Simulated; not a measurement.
# Monolayer LaGeI: surface electronic structure

How far below the vacuum do the levels of monolayer LaGeI lie, and where along the normal do they sit?

Calculated with an electronic-structure code; DFT, PBEsol+U, plane-wave PAW, default files, scalar-relativistic, in the first sound run; inputs show where later runs differ.

## Step 1: Set-up

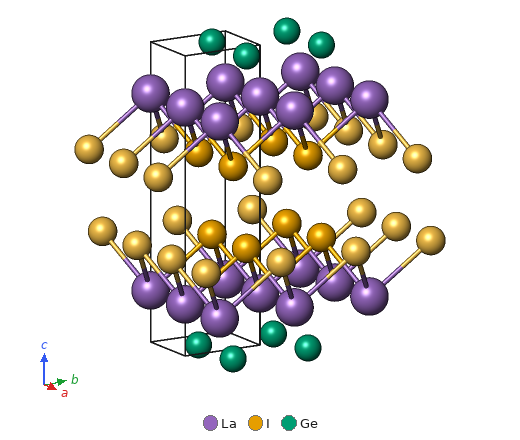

The starting structure, seen slightly off an axis (lanthanum purple, iodine orange, germanium teal). 2×2×1 cells are drawn. Some periodic images of atoms are drawn too.

As a file:

```cif
data_structure
_symmetry_space_group_name_H-M 'P 1'
_symmetry_Int_Tables_number 1
_cell_length_a 4.4056
_cell_length_b 4.4056
_cell_length_c 11.9207
_cell_angle_alpha 90.000
_cell_angle_beta 90.000
_cell_angle_gamma 120.000
_cell_volume 200.37
loop_
_atom_site_label
_atom_site_type_symbol
_atom_site_fract_x
_atom_site_fract_y
_atom_site_fract_z
_atom_site_occupancy
La1 La 0.00000 0.00000 0.82798 1
La2 La 0.00000 0.00000 0.17202 1
I3 I 0.33333 0.66667 0.34964 1
I4 I 0.66667 0.33333 0.65036 1
Ge5 Ge 0.66667 0.33333 0.00923 1
Ge6 Ge 0.33333 0.66667 0.99077 1
```

## Step 2: The crystal that the slab is cut from

The crystal itself, as given and without relaxation, is the reference for what the surface changes.

input.yaml reads:

```yaml
crystal:
  lattice:
    - [4.4055501736, 0.0, 0.0]
    - [-2.2027750868, 3.815318368, 0.0]
    - [0.0, 0.0, 11.92073994]
  atoms:
    - { symbol: La, position: [0.0, 0.0, 0.82797586] }
    - { symbol: La, position: [0.0, 0.0, 0.17202414] }
    - { symbol: I, position: [0.3333333333, 0.6666666667, 0.3496391] }
    - { symbol: I, position: [0.6666666667, 0.3333333333, 0.6503609] }
    - { symbol: Ge, position: [0.6666666667, 0.3333333333, 0.00923109] }
    - { symbol: Ge, position: [0.3333333333, 0.6666666667, 0.99076891] }
kpoints:
  mp_grid: { grid: [6, 6, 2] }
scf:
  occupations: { method: fermi_dirac, width: 0.05 }
  n_extra_bands: 4
hamiltonian:
  xc: pbesol
  pseudopotentials: { kind: paw }
  hubbard: [{ species: La, l: f, u_eff: 6 }]
output:
  forces: true
  stress: true
```

Started as:

```
dft run input.yaml --threads 4 --pin off --max-ram 12288MiB --backend cpu --events-out ev --progress --plain --runs-dir out
```

Numbers of over 12 decimals in the logs are rounded to 6 here.

Log:

```text
La: projections on atomic orbitals take those of the free atom [Kr 4d10] 4f0 5s2 5p6 5d1 6s2, of charge +0.00 (hamiltonian.pseudopotentials.projection_atoms); the dataset's partial waves leave at most 1.9e-5 of an orbital's norm unspanned inside its sphere
I: projections on atomic orbitals take those of the free atom [Kr] 4d10 5s2 5p5, of charge +0.00 (hamiltonian.pseudopotentials.projection_atoms); the dataset's partial waves leave at most 9.4e-6 of an orbital's norm unspanned inside its sphere
Ge: projections on atomic orbitals take those of the free atom [Ar] 3d10 4s2 4p2, of charge +0.00 (hamiltonian.pseudopotentials.projection_atoms); the dataset's partial waves leave at most 1.2e-6 of an orbital's norm unspanned inside its sphere
scf.n_extra_bands = 4 over 42 filled bands (N_el = 84.0): the run solves 46 bands
Engine: dft, x86_64-unknown-linux-gnu
Pseudopotentials: kind: paw
Pseudopotential: La, paw, valence charge 11, recommended cutoff 420 eV (normal), La.paw
Pseudopotential: I, paw, valence charge 17, recommended cutoff 420 eV (normal), I.paw
Pseudopotential: Ge, paw, valence charge 14, recommended cutoff 420 eV (normal), Ge.paw
Functional definition: PBEsol
  exchange = pbesol_x
  correlation = pbesol_c
Crystal: 6 atoms, lattice volume = 200.371 Å³
Basis set: ecut = 420 eV, 3945 PW (Γ), exchange–correlation on 60×60×160 points (8 copies of the dense FFT grid, shifted against one another)
Bands: 46, of which v1, the nominal top of the filled ones, is band 42 counted from 1 (41 counted from 0)
Symmetry: 12 space group operations
Space group: P-3m1 (ITA 164), of the structure as read, at distance tolerance 5.9e-5 Å
k-points: 14 of 72
Non-local potential: La, projectors of the file, l = 0: 3, l = 1: 2, l = 2: 2, l = 3: 3
Non-local potential: I, projectors of the file, l = 0: 2, l = 1: 2, l = 2: 2, l = 3: 2
Non-local potential: Ge, projectors of the file, l = 0: 2, l = 1: 2, l = 2: 3, l = 3: 1
PAW form: soft (Blöchl's): semilocal exchange-correlation on the pseudo side does not see the compensation charge
PAW frozen core: La, regenerated for the run's functional, and the local potential with it (the file was generated under x = pbe(κ = 0.804, μ = 0.219515), c = pbe(β = 0.066725))
PAW frozen core: I, regenerated for the run's functional, and the local potential with it (the file was generated under x = pbe(κ = 0.804, μ = 0.219515), c = pbe(β = 0.066725))
PAW frozen core: Ge, regenerated for the run's functional, and the local potential with it (the file was generated under x = pbe(κ = 0.804, μ = 0.219515), c = pbe(β = 0.066725))
PAW one-centre angular grid: La, 590 points (default); XC on 64 Gauss nodes
PAW one-centre angular grid: I, 590 points (default); XC on 64 Gauss nodes
PAW one-centre angular grid: Ge, 590 points (default); XC on 64 Gauss nodes
Initial density: superposition of atomic densities (chi_scale 0.1, normalization cell, long waves of neutral atoms (reshape's long-wave potential 2.31 eV rms, cloud 3.46 Å wide))
Initial wavefunctions: pseudopotential atomic-orbital guess
Functional: x = pbesol(κ = 0.804, μ = 0.123457), c = pbesol(β = 0.046)
SCF iter   1: F=—  HF=-35720.917171 eV  |F-HF|=—  |Δ(HF+E_count)|=         —  Δρ=1.03e-1  dr2=3.12e2  ethr=3.10e-3  ⟨swp⟩=9.5  Hψ=2700  notcnv=0
preconditioner: auto → LDOS  [metal: Δε(μ)=0.054 eV  Ē_g=5.386 eV  σ=0.050 eV  W_gap=0.26  n_scr=50 (ndim 8)  ℏωp=13.9 eV  f_vac=0.088  D(μ)=6.60/eV (n_scr^D=50)  β→1.0]
SCF iter   2: F=—  HF=-35701.801448 eV  |F-HF|=—  |Δ(HF+E_count)|=    1.91e1  Δρ=3.28e-2  dr2=7.04e0  ethr=3.10e-3  ⟨swp⟩=5.9  Hψ=2358  notcnv=0  defer=2
SCF iter   3: F=—  HF=-35700.880632 eV  |F-HF|=—  |Δ(HF+E_count)|=   9.21e-1  Δρ=1.78e-2  dr2=9.61e-1  ethr=3.10e-3  ⟨swp⟩=5.1  Hψ=1614  notcnv=0  defer=2
SCF iter   4: F=—  HF=-35700.429975 eV  |F-HF|=—  |Δ(HF+E_count)|=   4.51e-1  Δρ=7.14e-3  dr2=3.28e-1  ethr=1.14e-3  ⟨swp⟩=4.1  Hψ=1494  notcnv=0
SCF iter   5: F=—  HF=-35700.337721 eV  |F-HF|=—  |Δ(HF+E_count)|=   9.23e-2  Δρ=2.00e-3  dr2=5.34e-2  ethr=3.91e-4  ⟨swp⟩=4.3  Hψ=1255  notcnv=0  defer=3
SCF iter   6: F=—  HF=-35700.330372 eV  |F-HF|=—  |Δ(HF+E_count)|=   7.35e-3  Δρ=1.01e-3  dr2=9.75e-3  ethr=6.35e-5  ⟨swp⟩=3.9  Hψ=888  notcnv=0  defer=1
SCF iter   7: F=—  HF=-35700.328526 eV  |F-HF|=—  |Δ(HF+E_count)|=   1.85e-3  Δρ=3.90e-4  dr2=2.89e-3  ethr=1.16e-5  ⟨swp⟩=3.0  Hψ=1297  notcnv=0
SCF iter   8: F=—  HF=-35700.328107 eV  |F-HF|=—  |Δ(HF+E_count)|=   4.19e-4  Δρ=1.69e-4  dr2=3.31e-4  ethr=3.44e-6  ⟨swp⟩=2.0  Hψ=771  notcnv=0
SCF iter   9: F=—  HF=-35700.328035 eV  |F-HF|=—  |Δ(HF+E_count)|=   7.14e-5  Δρ=3.46e-5  dr2=1.60e-5  ethr=3.94e-7  ⟨swp⟩=2.5  Hψ=984  notcnv=0
SCF iter  10: F=—  HF=-35700.328118 eV  |F-HF|=—  |Δ(HF+E_count)|=   8.23e-5  Δρ=1.04e-5  dr2=4.43e-7  ethr=1.90e-8  ⟨swp⟩=2.7  Hψ=1133  notcnv=0
SCF iter  11: F=-35700.328118 eV  HF=-35700.328118 eV  |F-HF|=7.17e-9  |Δ(HF+E_count)|=   5.54e-8  Δρ=2.94e-6  dr2=2.08e-8  ethr=1.19e-10  ⟨swp⟩=6.1  Hψ=2914  notcnv=0
SCF 1 converged in 11 iterations: F = -35700.328118 eV  dr2 = 2.08e-8
  greatest PAW one-centre occupation: 0.999 electrons in one spin orbital (limit 2), on the I atom at site 3 (counted from 0), in its partial waves of l = 2
SCF converged after 11 iterations
Free energy (F): -35700.328118 eV
Harris-Foulkes:  -35700.328118 eV  (|F-HF|=7.17e-9)
Internal energy: -35700.313878 eV  (E = F + TS)
E sigma→0 (E₀):  -35700.320998 eV
Entropy (-TS):   -0.014239 eV (-2.373 meV/atom)
Fermi energy:    8.715595 eV
--- Per-component energies (eV) ---
  E_band       = -1143.964252
  E_kinetic    = 985.758338
  E_local      = -11683.021666  (includes V_loc(G=0)·N_el)
  E_nonlocal   = 850.281334
  E_hartree    = 5485.072975
  E_xc         = -682.681841
  E_vxc        = -682.848443  (∫ρ·V_xc dr)
  E_hubbard    = 0.389489  (on-site DFT+U / exact-exchange correction)
  E_vhub       = 0.387382  (the Hubbard potential's part of the band-sum identity)
  E_paw        = -24084.177357  (= ΣΔE_a)
  E_vpaw       = -1584.662523  (= ΣTr[D̂ρ^β])
  E_aug_tail   = 0.000529  (compensation charges beyond the density's cutoff)
  E_ewald      = -6574.934855
  E_core_change = 2.999176  (= ΣΔE_core)
  E_smearing   = -0.014239  (= −TS)
  E_closure    = 0.000000  (closes the sum)
  Σ components = -35700.328118   (vs F -35700.328118, Δ=0.00e0)
--- Forces (eV/Å), atoms counted from 1 ---
  atom   1  La     0.00000000    -0.00000000     0.03033800
  atom   2  La     0.00000000     0.00000000    -0.03033800
  atom   3  I     -0.00000000     0.00000000    -0.16547822
  atom   4  I      0.00000000    -0.00000000     0.16547822
  atom   5  Ge     0.00000000     0.00000000     0.02098523
  atom   6  Ge     0.00000000    -0.00000000    -0.02098523
  max |Σ_I F_I| component: 2.78e-17 eV/Å
--- Stress (GPa, compression-positive) ---
       -0.847460       0.000000       0.000000
       -0.000000      -0.847460       0.000000
        0.000000       0.000000      -1.347465
  P = ⅓ Tr σ = -1.0141 GPa (-10.141 kbar)
Occupation matrices written to <dir>
```

Run time: 2.7 s. Hardware: 4 threads of AMD EPYC 9R14 (Zen 4), shared host; peak memory 0.92 GiB; 9.6 s of CPU time.

Numbers from this step:

| Property | Result |
| --- | --- |
| free energy | -35700.3281 eV |
| energy at zero smearing | -35700.3210 eV |
| smearing term TS | 0.01424 eV |
| Fermi energy | 8.716 eV |
| symmetry operations | 12 |
| pressure | -1.014 GPa |

The largest force, 0.17 eV/Å, shows that the atoms would still move at this level, mesh and basis.

## Step 3: Relaxing the atoms

System of this step: LaGeI. The cell holds 6 atoms: 2 I, 2 La and 2 Ge. Cell: a = 4.406 Å, b = 4.406 Å, c = 23.336 Å, α = 90.0°, β = 90.0°, γ = 120.0°. It derives from LaGeI. How the cell was made: sheets cut from a layered crystal; 1 sheet. Regions: L1, 1 atom (1 I); L2, 1 atom (1 La); L3, 2 atoms (2 Ge); rest, 2 atoms (1 La and 1 I). Vacuum lies along c.

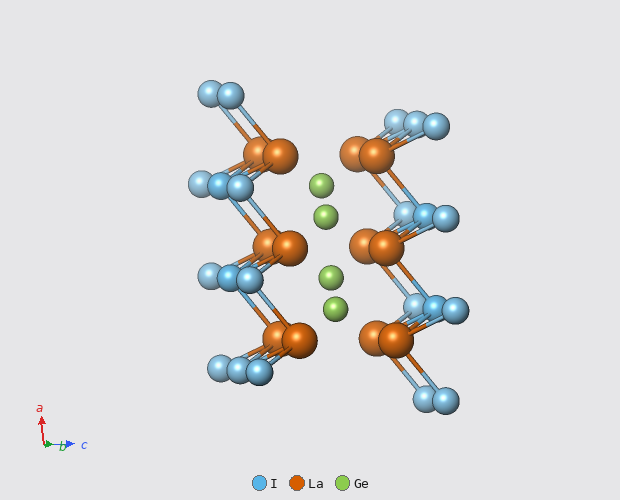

The cell of this step (iodine blue, lanthanum orange, germanium green). 2×1×1 cells are drawn. Some periodic images of atoms are drawn too.

The cut or typed positions aren't at rest, and spectra shift with geometry, so the relaxation comes first. A dispersion term is on.

input.yaml reads:

```yaml
crystal:
  lattice:
    - [4.405550174, 0.0, 0.0]
    - [-2.202775087, 3.815318368, 0.0]
    - [0.0, 0.0, 23.3359135679]
  atoms:
    - { symbol: I, position: [0.333333333, 0.666666667, 0.678606969] }
    - { symbol: La, position: [0.0, 0.0, 0.587875498] }
    - { symbol: Ge, position: [0.666666667, 0.333333333, 0.50471554] }
    - { symbol: Ge, position: [0.333333333, 0.666666667, 0.49528446] }
    - { symbol: La, position: [0.0, 0.0, 0.412124502] }
    - { symbol: I, position: [0.666666667, 0.333333333, 0.321393031] }
kpoints:
  mp_grid: { grid: [12, 12, 1] }
scf:
  occupations: { method: fermi_dirac, width: 0.05 }
  n_extra_bands: 8
hamiltonian:
  xc: pbesol
  pseudopotentials: { kind: paw }
  dispersion: d3bj
  hubbard: [{ species: La, l: f, u_eff: 6 }]
output:
  forces: true
  write_potential: true
  volumetric_format: []
relax:
  f_tol: 0.03
  max_steps: 45
```

Log:

```text
[...]
Crystal: 6 atoms, lattice volume = 392.243 Å³
Basis set: ecut = 420 eV, 7727 PW (Γ), exchange–correlation on 60×60×320 points (8 copies of the dense FFT grid, shifted against one another)
Bands: 50, of which v1, the nominal top of the filled ones, is band 42 counted from 1 (41 counted from 0)
Symmetry: 12 space group operations
[...]
k-points: 19 of 144
[...]
SCF iter   1: F=—  HF=-35703.213240 eV  |F-HF|=—  |Δ(HF+E_count)|=         —  Δρ=1.52e-2  dr2=5.84e0  ethr=3.10e-3  ⟨swp⟩=11.2  Hψ=4113  notcnv=0
[...]
SCF iter   7: F=-35702.125956 eV  HF=-35702.125963 eV  |F-HF|=7.28e-6  |Δ(HF+E_count)|=   9.93e-6  Δρ=3.35e-5  dr2=5.03e-6  ethr=2.68e-8  ⟨swp⟩=13.9  Hψ=10051  notcnv=0
SCF 1 converged in 7 iterations: F = -35702.125956 eV  dr2 = 5.03e-6
[...]
relax step   1: F+E_penalty+E_count = -35702.12595597 eV  Δ(F+E_penalty+E_count) = +0.000e0 eV  max|allowed force component| = 2.969e-1 eV/Å  Δτ_max = 0.0000 Å  (7 SCF iters, dr2 threshold 2.25e-5 eV, accepted)
[...]
iter 1 solved again at ethr=1.10e-4 eV; its pass at ethr=3.10e-3 eV (dr2=9.24e-2 eV) is discarded
[...]
SCF iter   6: F=-35702.112566 eV  HF=-35702.112568 eV  |F-HF|=2.20e-6  |Δ(HF+E_count)|=   1.36e-5  Δρ=2.32e-5  dr2=4.12e-6  ethr=6.56e-9  ⟨swp⟩=11.4  Hψ=8914  notcnv=0
SCF 2 converged in 6 iterations: F = -35702.112566 eV  dr2 = 4.12e-6
relax step   2: F+E_penalty+E_count = -35702.11256570 eV  Δ(F+E_penalty+E_count) = +1.339e-2 eV  max|allowed force component| = 6.343e-1 eV/Å  Δτ_max = 0.1949 Å  (6 SCF iters, dr2 threshold 5.51e-6 eV, rejected (line search))
SCF iter   1: F=—  HF=-35702.167327 eV  |F-HF|=—  |Δ(HF+E_count)|=         —  Δρ=2.60e-3  dr2=2.84e-2  ethr=4.29e-4  ⟨swp⟩=6.8  Hψ=2536  notcnv=0  defer=30
[...]
SCF iter   8: F=-35702.160682 eV  HF=-35702.160682 eV  |F-HF|=6.54e-9  |Δ(HF+E_count)|=   4.81e-8  Δρ=1.28e-6  dr2=6.29e-9  ethr=1.19e-10  ⟨swp⟩=10.8  Hψ=7460  notcnv=0
SCF 3 converged in 8 iterations: F = -35702.160682 eV  dr2 = 6.29e-9
relax step   3: F+E_penalty+E_count = -35702.16068211 eV  Δ(F+E_penalty+E_count) = -3.473e-2 eV  max|allowed force component| = 6.227e-2 eV/Å  Δτ_max = 0.0950 Å  (8 SCF iters, accepted)
SCF iter   1: F=—  HF=-35702.162063 eV  |F-HF|=—  |Δ(HF+E_count)|=         —  Δρ=4.22e-4  dr2=9.53e-4  ethr=9.70e-6  ⟨swp⟩=3.2  Hψ=1939  notcnv=0  defer=29
[...]
SCF iter   6: F=-35702.161968 eV  HF=-35702.161968 eV  |F-HF|=1.52e-8  |Δ(HF+E_count)|=   1.32e-7  Δρ=2.11e-6  dr2=3.56e-8  ethr=1.19e-10  ⟨swp⟩=11.6  Hψ=7777  notcnv=0
SCF 4 converged in 6 iterations: F = -35702.161968 eV  dr2 = 3.56e-8
relax step   4: F+E_penalty+E_count = -35702.16196775 eV  Δ(F+E_penalty+E_count) = -1.286e-3 eV  max|allowed force component| = 3.530e-3 eV/Å  Δτ_max = 0.0190 Å  (6 SCF iters, accepted)
NSCF: frozen V_eff on 19 k-points
the band table was solved once a step of the walk had ended and its energy, with any forces and stress, was formed, with the checks that follow a solve (4663 applications of the Hamiltonian). They found nothing against the state; the energy, forces and stress were not computed again (output.eigenvalues in the input reference)
WARN: The output density's exchange-correlation potential varies sharply where the density is thin. Do not read a vacuum level from v_tot or v_xc, or from such a field of the output density. On a cell that repeats whose density bears no net charge and no dipole along the vacuum's axis use v_es (v_loc + v_h of the components); under efield.dipole_correction with no amplitude use v_es + v_field, which holds any externa [...]
SCF converged after 6 iterations
Free energy (F): -35702.161968 eV
[...]
Internal energy: -35702.144431 eV  (E = F + TS)
E sigma→0 (E₀):  -35702.153199 eV
Entropy (-TS):   -0.017537 eV (-2.923 meV/atom)
Fermi energy:    2.471630 eV
[...]
--- Forces (eV/Å), atoms counted from 1 ---
  atom   1  I     -0.00000000    -0.00000000     0.00135224
  atom   2  La     0.00000000    -0.00000000     0.00137005
  atom   3  Ge    -0.00000000    -0.00000000     0.00352987
  atom   4  Ge     0.00000000     0.00000000    -0.00352987
  atom   5  La     0.00000000     0.00000000    -0.00137005
  atom   6  I     -0.00000000     0.00000000    -0.00135224
  max |Σ_I F_I| component: 3.70e-17 eV/Å
--- Band table (eV; the first three rows and the last of 19) ---
  k-point 0: bands = [... 38 lower, 0.0349, 0.0349, 0.2534, 2.1578, 2.2344, 2.2344, 3.5405, 3.5405, ... 4 higher]
  k-point 1: bands = [... 38 lower, -0.0964, -0.0243, 0.7562, 1.9923, 2.4479, 2.5073, 3.2507, 3.5769, ... 4 higher]
  k-point 2: bands = [... 38 lower, -0.3261, 0.0871, 1.1990, 2.0020, 2.6101, 2.9449, 3.4052, 3.7197, ... 4 higher]
  k-point 18: bands = [... 38 lower, -0.9973, 0.6030, 0.6030, 3.3329, 3.3329, 3.8638, 4.7830, 4.7830, ... 4 higher]
Occupation matrices written to <dir>
--- Relaxed structure (4 steps of the walk, 3 accepted, 0 SCFs on fresh bases) ---
  F+E_penalty+E_count = -35702.16196775 eV   max|allowed force component| = 3.530e-3 eV/Å
  atoms:
    - { symbol: I, position: [0.333333, 0.666667, 0.673721] }
    - { symbol: La, position: [0, 0, 0.586032] }
    - { symbol: Ge, position: [0.666667, 0.333333, 0.504497] }
    - { symbol: Ge, position: [0.333333, 0.666667, 0.495503] }
    - { symbol: La, position: [0, 0, 0.413968] }
    - { symbol: I, position: [0.666667, 0.333333, 0.326279] }
```

The job ended after 18 s (4 threads; peak memory 1.3 GiB; 68 s of CPU time).

Relaxation path:

| step | energy less that of the first step (eV) | largest force component (eV/Å) |
| --- | --- | --- |
| 1 | 0.0000 | 0.2969 |
| 2 | 0.0134 | 0.6343 |
| 3 | -0.0347 | 0.0623 |
| 4 | -0.0360 | 0.0035 |

Relaxation step 2 was tried and not accepted.

The run keeps the 12 symmetry operations that it works with, so distortions that break them were not tested.

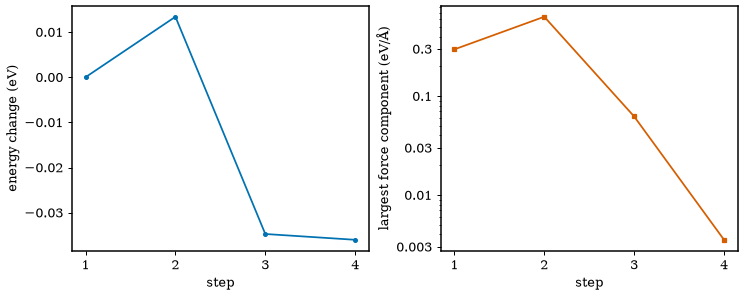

Energy and largest force along the relaxation.

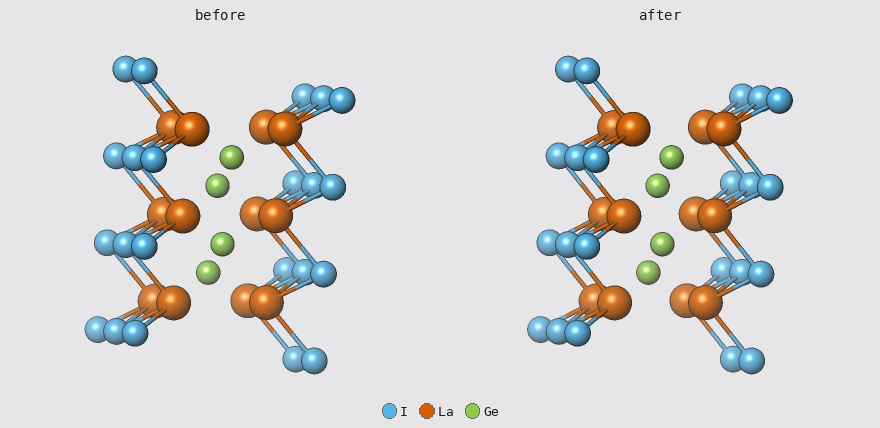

Before and after, at one scale.

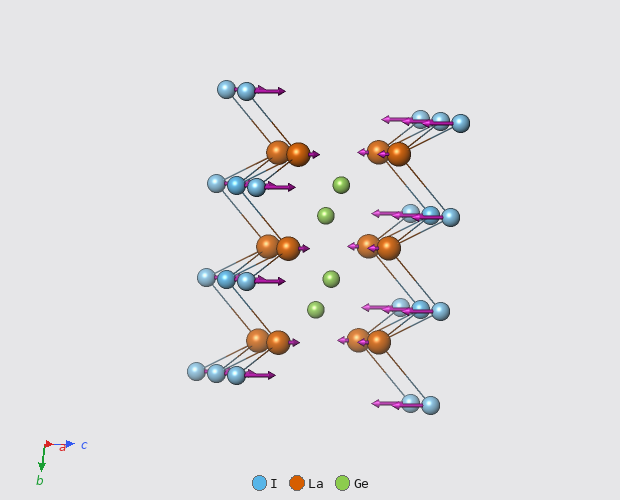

Displacements in the relaxation, exaggerated; the longest in the cell stands for 0.11 Å. 1×2×1 cells are drawn. Some periodic images of atoms are drawn too.

The atoms that moved most (Å):

```
atom     dx     dy      dz  length
  I6  0.000  0.000   0.114   0.114
  I1  0.000  0.000  -0.114   0.114
 La5  0.000  0.000   0.043   0.043
 La2  0.000  0.000  -0.043   0.043
 Ge3  0.000  0.000  -0.005   0.005
 Ge4  0.000  0.000   0.005   0.005
```

The relaxed structure:

```xyz
6
Lattice="4.4056 0.0000 0.0000 -2.2028 3.8153 0.0000 0.0000 0.0000 23.3359" Properties=species:S:1:pos:R:3
I     0.0000    2.5435   15.7219
La    0.0000    0.0000   13.6756
Ge    2.2028    1.2718   11.7729
Ge    0.0000    2.5435   11.5630
La    0.0000    0.0000    9.6603
I     2.2028    1.2718    7.6140
```

Numbers from this step:

```yaml
free_energy: -35702.1620 eV
energy_at_zero_smearing: -35702.1532 eV
smearing_term_ts: 0.01754 eV
fermi_energy: 2.472 eV
work_function_upper_face: 4.211 eV
work_function_lower_face: 4.211 eV
```

The relaxation ends 6.0 meV an atom lower, with a largest force component of 0.0035 eV/Å.

(Part 1 of 4 ends here.)

[Logs are printed without paths, hosts, clocks, repeated set-up lines and the standing remarks that a program may print on its own settings, such as how far it seeks lower states.]

[Hosts, paths, dates, database ids (printed as entryN), source tags and the programs' standing remarks are cut or masked in the printed files.]

[Maps of the electrostatic potential energy from the program leave out the sawtooth potential of an applied field or a dipole correction, so their vacuum need not be flat; work functions include it.]
